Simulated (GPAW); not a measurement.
# Bands of NaF along high-symmetry lines

Villiaumite (NaF) (space group Fm3̄m, No. 225), a = 4.640 Å. These bands were taken from a PBE calculation by GPAW (a plane-wave cutoff of 600 eV). Dots are the computed points. Zero is the top of the valence band.

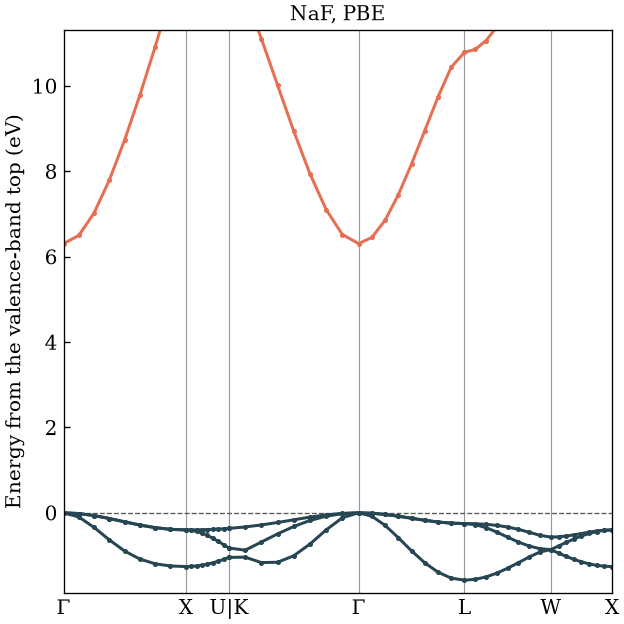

Both band edges lie at Γ on this path. The smallest gap on the path, 6.31 eV, is a vertical one to within 0.01 eV. The uppermost set of filled bands, three in number, spans 1.6 eV on these lines. PBE as a rule gives too small a gap, so the measured one is probably larger.

Measured cost of this study's runs, whether or not they are used above (GPAW, PBE, NaF, 2 atoms, cutoff 600 eV), all on 4 MPI ranks of Arm Neoverse V1, shared host:

| run | k-mesh | wall time |
| --- | --- | --- |
| SCF | 8×8×8 | 4.8 s |
| bands | – | 4.7 s |

Each time is that of one step. Some steps read the files of earlier runs, which need not all be listed here.
